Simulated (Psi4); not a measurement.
# C3H4 (SMILES C#CC) at BHLYP/def2-SVPD

Aim: the vertical singlet–triplet gap of C3H4 at BHLYP/def2-SVPD, from 2 runs. 

The results are computed with Psi4 1.11.

**Measured values to compare with.**

NIST CCCBDB quotes, for the gas: dipole moment 0.78 D.

The results are compared with them further down.

### 1 The system as given

The species is C3H4 (7 atoms), meant as a singlet with charge 0. SMILES: `C#CC`. The shape is that of a PBE0-D4/def2-TZVP optimisation.

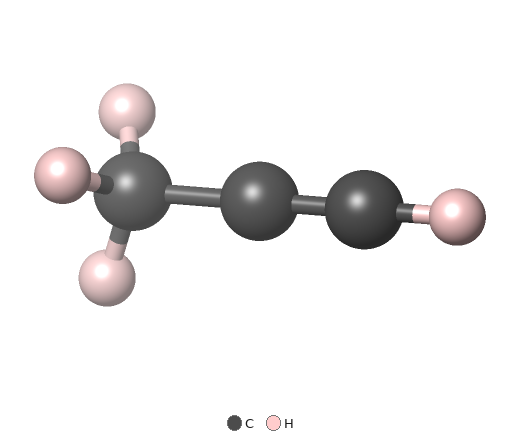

The structure, seen from a chosen angle (carbon dark grey, hydrogen pink).

### 2 A single-point energy at BHLYP/def2-SVPD

The input, c3h4.json:

```json
{
  "schema_name": "qcschema_input",
  "schema_version": 1,
  "molecule": {
    "schema_name": "qcschema_molecule",
    "schema_version": 2,
    "symbols": ["C", "C", "C", "H", "H", "H", "H"],
    "geometry": [-2.54582014, -1.26530392, -1.4965875, -0.74895515, -0.37225715, -0.44051406, 1.42131971, 0.70636073, 0.8355991, -4.13899154, -2.05691019, -2.43343813, 2.38337928, 2.07280279, -0.3767169, 0.84975315, 1.67773665, 2.5653788, 2.77935249, -0.7624289, 1.34627869],
    "molecular_charge": 0,
    "molecular_multiplicity": 1,
    "fix_symmetry": "c1"
  },
  "driver": "energy",
  "model": {
    "method": "bhhlyp",
    "basis": "def2-SVPD"
  },
  "keywords": {
    "puream": true,
    "e_convergence": 1e-09,
    "d_convergence": 1e-08,
    "scf_type": "pk",
    "dft_radial_points": 99,
    "dft_spherical_points": 590,
    "scf_properties": ["QUADRUPOLE", "LOWDIN_CHARGES", "MAYER_INDICES"]
  }
}
```

Command:

```sh
psi4 --qcschema c3h4.json -n 1 --memory 2200MB
```

stdout:

```text
Psi4 1.11 release

   => Loading Basis Set <=

    Name: DEF2-SVPD
    Role: ORBITAL
    Keyword: BASIS

         ---------------------------------------------------------
                                   SCF
                              RKS Reference
                        1 Threads,   2098 MiB Core
         ---------------------------------------------------------

  ==> Geometry <==

    Molecular point group: c1
    Full point group: C1

    Geometry (in Bohr), charge = 0, multiplicity = 1:

       Center              X                  Y                   Z               Mass
    ------------   -----------------  -----------------  -----------------  -----------------
         C           -2.031389847514    -1.009606077954    -1.194126482527    12.000000000000
         C           -0.234524857514    -0.116559307954    -0.138053042527    12.000000000000
         C            1.935750002486     0.962058572046     1.138060117473    12.000000000000
         H           -3.624561247514    -1.801212347954    -2.130977112527     1.007825032230
         H            2.897809572486     2.328500632046    -0.074255882527     1.007825032230
         H            1.364183442486     1.933434492046     2.867839817473     1.007825032230
         H            3.293782782486    -0.506731057954     1.648739707473     1.007825032230

  Running in c1 symmetry.

  Rotational constants: A =      5.35043  B =      0.28833  C =      0.28833 [cm^-1]
  Rotational constants: A = 160401.93052  B =   8643.99565  C =   8643.99369 [MHz]
  Nuclear repulsion =   58.945343807436508

  Charge       = 0
  Multiplicity = 1
  Electrons    = 22
  Nalpha       = 11
  Nbeta        = 11

  ==> Algorithm <==

  SCF Algorithm Type is PK.
  DIIS enabled.
  MOM disabled.
  Fractional occupation disabled.
  Guess Type is SAD.
  Energy threshold   = 1.00e-09
  Density threshold  = 1.00e-08
  Integral threshold = 1.00e-12

  ==> Primary Basis <==

  Basis Set: DEF2-SVPD
    Blend: DEF2-SVPD
    Number of shells: 40
    Number of basis functions: 92
    Number of Cartesian functions: 98
    Spherical Harmonics?: true
    Max angular momentum: 2

  ==> DFT Potential <==

   => LibXC <=

    Version 7.1.2

   => Composite Functional: BHANDHLYP <=

    BHandHLYP Hyb-GGA Exchange-Correlation Functional

    Defined through Gaussian implementation.

    Deriv               =              1
    GGA                 =           TRUE
    Meta                =          FALSE

    Exchange Hybrid     =           TRUE
    MP2 Hybrid          =          FALSE

   => Exchange Functionals <=

    0.5000         Becke 88

   => Exact (HF) Exchange <=

    0.5000               HF

   => Correlation Functionals <=

    1.0000   Lee, Yang & Parr

   => LibXC Density Thresholds  <==

    XC_HYB_GGA_XC_BHANDHLYP:  1.00E-15

   => Molecular Quadrature <=

    Radial Scheme          =       TREUTLER
    Pruning Scheme         =           NONE
    Nuclear Scheme         =       TREUTLER

    Blocking Scheme        =         OCTREE
    BS radius alpha        =              1
    Pruning alpha          =              1
    Radial Points          =             99
    Spherical Points       =            590
    Total Points           =         391605
    Total Blocks           =           2829
    Max Points             =            256
    Max Functions          =             92
    Weights Tolerance      =       1.00E-15

  ==> Integral Setup <==

  Using in-core PK algorithm.
   Calculation information:
      Number of atoms:                   7
      Number of AO shells:              40
      Number of primitives:             66
      Number of atomic orbitals:        98
      Number of basis functions:        92

      Integral cutoff                 1.00e-12
      Number of threads:                 1

  Performing in-core PK
  Using 18305562 doubles for integral storage.
  We computed 333816 shell quartets total.
  Whereas there are 336610 unique shell quartets.

  ==> DiskJK: Disk-Based J/K Matrices <==

    J tasked:                  Yes
    K tasked:                  Yes
    wK tasked:                  No
    Memory [MiB]:              595
    Schwarz Cutoff:          1E-12

  Cached 100.0% of DFT collocation blocks in 0.955 [GiB].

  Minimum eigenvalue in the overlap matrix is 3.6716105473E-05.
  Reciprocal condition number of the overlap matrix is 4.3723787701E-06.
    Using symmetric orthogonalization.

  ==> Pre-Iterations <==

  SCF Guess: Superposition of Atomic Densities via on-the-fly atomic UHF (no occupation information).

   -------------------------
    Irrep   Nso     Nmo
   -------------------------
     A         92      92
   -------------------------
    Total      92      92
   -------------------------

  ==> Iterations <==

                        Total Energy        Delta E     RMS |[F,P]|

   @RKS iter SAD:  -115.79483947414990   -1.15795e+02   0.00000e+00
   @RKS iter   1:  -116.34407115751583   -5.49232e-01   5.52686e-03 ADIIS/DIIS
   @RKS iter   2:  -116.42198634124713   -7.79152e-02   3.90227e-03 ADIIS/DIIS
   @RKS iter   3:  -116.49381253491978   -7.18262e-02   5.23816e-04 ADIIS/DIIS
   @RKS iter   4:  -116.49463075760970   -8.18223e-04   3.04699e-04 ADIIS/DIIS
   @RKS iter   5:  -116.49503334764964   -4.02590e-04   2.02675e-05 DIIS
   @RKS iter   6:  -116.49503554290082   -2.19525e-06   8.18328e-06 DIIS
   @RKS iter   7:  -116.49503584894163   -3.06041e-07   1.49602e-06 DIIS
   @RKS iter   8:  -116.49503585896416   -1.00225e-08   1.72936e-07 DIIS
   @RKS iter   9:  -116.49503585914999   -1.85835e-10   1.86666e-08 DIIS
   @RKS iter  10:  -116.49503585915269   -2.70006e-12   2.50044e-09 DIIS
  Energy and wave function converged.

  ==> Post-Iterations <==

   Electrons on quadrature grid:
      Ntotal   =   21.9999999578 ; deviation = -4.221e-08

    Orbital Energies [Eh]
    ---------------------

    Doubly Occupied:

       1A    -10.617061     2A    -10.599225     3A    -10.585208
       4A     -0.888094     5A     -0.801810     6A     -0.605570
       7A     -0.531223     8A     -0.503355     9A     -0.503354
      10A     -0.325036    11A     -0.325036

    Virtual:

      12A      0.044364    13A      0.078511    14A      0.085389
      15A      0.085391    16A      0.106975    17A      0.150527
      18A      0.150530    19A      0.173774    20A      0.173774
      21A      0.185371    22A      0.226174    23A      0.226176
      24A      0.256115    25A      0.299125    26A      0.299139
      27A      0.316941    28A      0.316956    29A      0.320604
      30A      0.362148    31A      0.372332    32A      0.372336
      33A      0.375197    34A      0.391315    35A      0.392696
      36A      0.422649    37A      0.428622    38A      0.428639
      39A      0.464868    40A      0.469203    41A      0.469228
      42A      0.532520    43A      0.532528    44A      0.538310
      45A      0.538329    46A      0.546858    47A      0.592969
      48A      0.592976    49A      0.692558    50A      0.907073
      51A      0.915962    52A      0.915964    53A      1.010736
      54A      1.010748    55A      1.013043    56A      1.080360
      57A      1.080389    58A      1.090762    59A      1.115822
      60A      1.166797    61A      1.252162    62A      1.252209
      63A      1.270275    64A      1.470872    65A      1.602391
      66A      1.602399    67A      1.633215    68A      1.633221
      69A      1.691014    70A      1.746985    71A      1.797136
      72A      1.797157    73A      1.882709    74A      1.882711
      75A      2.033975    76A      2.033988    77A      2.142945
      78A      2.142971    79A      2.175039    80A      2.247330
      81A      2.247373    82A      2.326752    83A      2.469623
      84A      2.589538    85A      2.589577    86A      2.855673
      87A      3.051737    88A      3.051770    89A      3.214684
      90A      3.214703    91A      3.278645    92A      4.054374

    Final Occupation by Irrep:
              A
    DOCC [    11 ]
    NA   [    11 ]
    NB   [    11 ]

  @RKS Final Energy:  -116.49503585915269

   => Energetics <=

    Nuclear Repulsion Energy =             58.9453438074365081
    One-Electron Energy =                -271.7215551347562723
    Two-Electron Energy =                 105.4357900740313880
    DFT Exchange-Correlation Energy =      -9.1546146058643121
    Empirical Dispersion Energy =           0.0000000000000000
    VV10 Nonlocal Energy =                  0.0000000000000000
    Total Energy =                       -116.4950358591526935

Computation Completed

Properties will be evaluated at   0.000000,   0.000000,   0.000000 [a0]

Properties computed using the SCF density matrix

 Multipole Moments:

 ------------------------------------------------------------------------------------
     Multipole            Electronic (a.u.)      Nuclear  (a.u.)        Total (a.u.)
 ------------------------------------------------------------------------------------

 L = 1.  Multiply by 2.5417464519 to convert [e a0] to [Debye]
 Dipole X            :         -1.7091558            1.9502263            0.2410706
 Dipole Y            :         -0.8494970            0.9693508            0.1198538
 Dipole Z            :         -1.0049136            1.1466301            0.1417165
 Magnitude           :                                                    0.3042425

 L = 2.  Multiply by 1.3450342976 to convert [e a0^2] to [Debye ang]
 Quadrupole XX       :        -93.8696559           81.8167942          -12.0528617
 Quadrupole XY       :        -36.6020647           37.8879200            1.2858554
 Quadrupole XZ       :        -43.2968431           44.8182067            1.5213636
 Quadrupole YY       :        -38.4133859           24.4119096          -14.0014762
 Quadrupole YZ       :        -21.5181550           22.2741655            0.7560105
 Quadrupole ZZ       :        -45.6764763           31.9304904          -13.7459859
 Traceless XX        :        -34.5498165           35.7637295            1.2139129
 Traceless YY        :         20.9064535          -21.6411551           -0.7347016
 Traceless ZZ        :         13.6433630          -14.1225743           -0.4792113

 ------------------------------------------------------------------------------------
  Lowdin Charges: (a.u.)
   Center  Symbol    Alpha    Beta     Spin     Total
       1     C     2.91851  2.91851  0.00000  0.16298
       2     C     3.06711  3.06711  0.00000 -0.13422
       3     C     2.95952  2.95952  0.00000  0.08096
       4     H     0.54624  0.54624  0.00000 -0.09248
       5     H     0.50287  0.50287  0.00000 -0.00575
       6     H     0.50287  0.50287  0.00000 -0.00575
       7     H     0.50287  0.50287  0.00000 -0.00575

  Total alpha = 11.00000, Total beta = 11.00000, Total charge = -0.00000

  Mayer Bond Indices:

  Irrep: 1 Size: 7 x 7

                 1                   2                   3                   4                   5

    1     0.00000000000000     0.32897043080942    -0.18874883844150     1.23586454228503     0.02785797080849
    2     0.32897043080942     0.00000000000000     1.24765986327563    -0.31951314751951     0.15920446298446
    3    -0.18874883844150     1.24765986327563     0.00000000000000     0.03014788413104     0.83597181706334
    4     1.23586454228503    -0.31951314751951     0.03014788413104     0.00000000000000     0.00034143264591
    5     0.02785797080849     0.15920446298446     0.83597181706334     0.00034143264591     0.00000000000000
    6     0.02776929165725     0.15920985544315     0.83609210081352     0.00034548692118     0.08581595418630
    7     0.02779088114482     0.15921574643427     0.83605079969291     0.00034361361524     0.08581706002861

                 6                   7

    1     0.02776929165725     0.02779088114482
    2     0.15920985544315     0.15921574643427
    3     0.83609210081352     0.83605079969291
    4     0.00034548692118     0.00034361361524
    5     0.08581595418630     0.08581706002861
    6     0.00000000000000     0.08578845688670
    7     0.08578845688670     0.00000000000000

  Atomic Valences:

 #  #
 Irrep: 1
      1:    1.459504278263515
      2:    1.734747211427405
      3:    3.597173626534941
      4:    0.947529812078890
      5:    1.195008697717101
      6:    1.195021145908101
      7:    1.195006557802544

	total time  =          8 seconds =       0.13 minutes

    Psi4 run time: 0:00:08.48
```

The result, in JSON:

```text
{
 "driver": "energy",
 "model": {
  "method": "bhhlyp",
  "basis": "def2-SVPD"
 },
 "success": true,
 "return_result": -116.4950358591527,
 "properties": {
  "calcinfo_nbasis": 92,
  "calcinfo_nmo": 92,
  "calcinfo_nalpha": 11,
  "calcinfo_nbeta": 11,
  "calcinfo_natom": 7,
  "nuclear_repulsion_energy": 58.94534380743651,
  "return_energy": -116.4950358591527,
  "scf_one_electron_energy": -271.7215551347563,
  "scf_two_electron_energy": 105.43579007403139,
  "scf_xc_energy": -9.154614605864312,
  "scf_dipole_moment": [0.24107058414289417, 0.1198538344361515, 0.1417164646636171],
  "scf_total_energy": -116.4950358591527,
  "scf_iterations": 10
 }
}
```

It took 9.6 s on 1 thread of Intel Xeon 6975P-C (Granite Rapids), shared host; peak memory 1.3 GiB.

[end of part 1 of 2]
